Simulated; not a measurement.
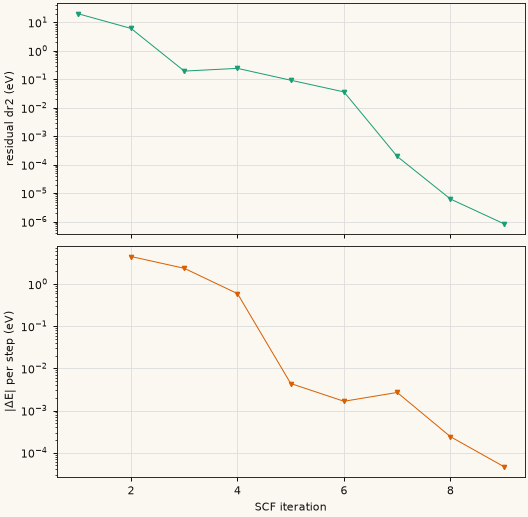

The plot shows the SCF iterations of a calculation: density residual dr2, step-to-step change of the Harris–Foulkes energy. dr2 is the charge part; the magnetisation has a residual of its own.

SiC (8 atoms in the cell), run with an electronic-structure code.

```
crystal:
  lattice:
    - [4.348, 0.0, 0.0]
    - [0.0, -4.348, 0.0]
    - [0.0, 0.0, -4.348]
  atoms:
    - { symbol: Si, position: [0.0, 0.5413983441, 0.5] }
    - { symbol: Si, position: [0.5, 0.0, 0.5] }
    - { symbol: Si, position: [0.5, 0.5, 0.0] }
    - { symbol: Si, position: [0.0, 0.0, 0.0] }
    - { symbol: C, position: [0.75, 0.75, 0.75] }
    - { symbol: C, position: [0.25, 0.25, 0.75] }
    - { symbol: C, position: [0.25, 0.75, 0.25] }
    - { symbol: C, position: [0.75, 0.25, 0.25] }
  symmetry: { detect: false }
kpoints:
  mp_grid: { grid: [6, 6, 6] }
hamiltonian:
  xc: pbe
  pseudopotentials: { kind: nc }
scf:
  occupations: { method: gaussian, width: 0.05 }
output:
  forces: true
  eigenvalues: true
  stress: true
magnetization:
  spin_polarized: true
```

Launched with:
```bash
dft run input.yaml --threads 2 --pin off --max-ram 5120MiB --backend cpu --events-out ev --progress --plain --runs-dir out
```

> Did the calculation converge?

It did not finish: the time limit cut it off after 9 iterations. The residual is still falling at the last step (down to 9 × 10⁻⁷).

Run time: the run behind this (8 atoms in its input) was stopped at its time limit after 55 s of wall time on 2 threads of Intel Xeon Platinum 8259CL (Skylake/Cascade Lake), with a peak memory of 1.2 GiB. The host was shared, so the time is rough. The program was a development build.
